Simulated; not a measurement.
# Sb on the Li site in LiTaF₆: how the atoms around it move

Sb on the Li site in LiTaF₆, a crystal with space group R3̄: charge state +2, in a supercell of 64 atoms. The atoms were relaxed with LDA.

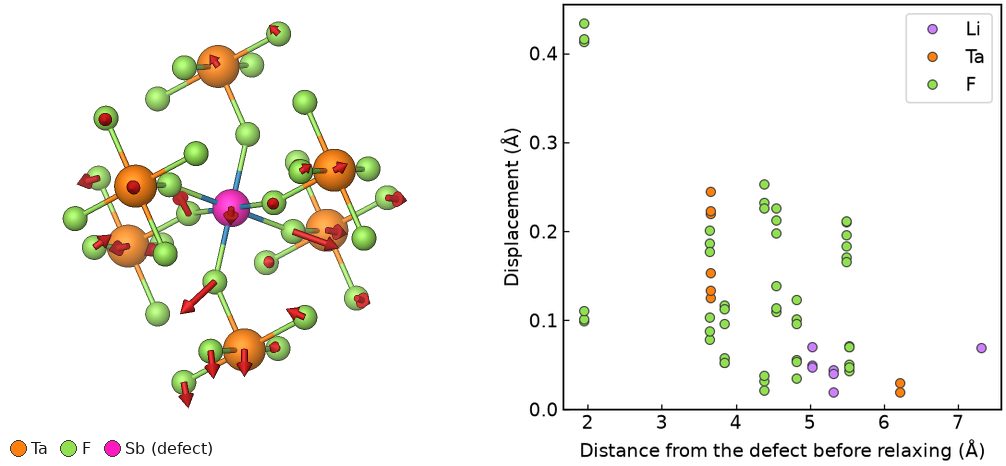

Left: the surroundings of the defect before relaxing, with arrows 3 times as long as the displacements. Right: how far each other atom moves.

The nearest neighbours of the Sb atom are six F. Their distance from it grows from 1.95 to 2.17 Å on average. They don't all do so alike: afterwards they lie between 2.13 and 2.21 Å away. Sb itself leaves the site's centre by 0.18 Å. The largest displacement of another atom is 0.43 Å; beyond 5.0 Å, half the shortest distance between a defect and its periodic image, no atom moves by more than 0.22 Å.

Measured cost: 64 s on 4 threads of Intel Xeon Platinum 8488C (Sapphire Rapids), shared host (relaxation of atoms, LDA, Li7Ta8SbF48, 64 atoms, charge +2, k-mesh 1×1×1, cutoff 420 eV).
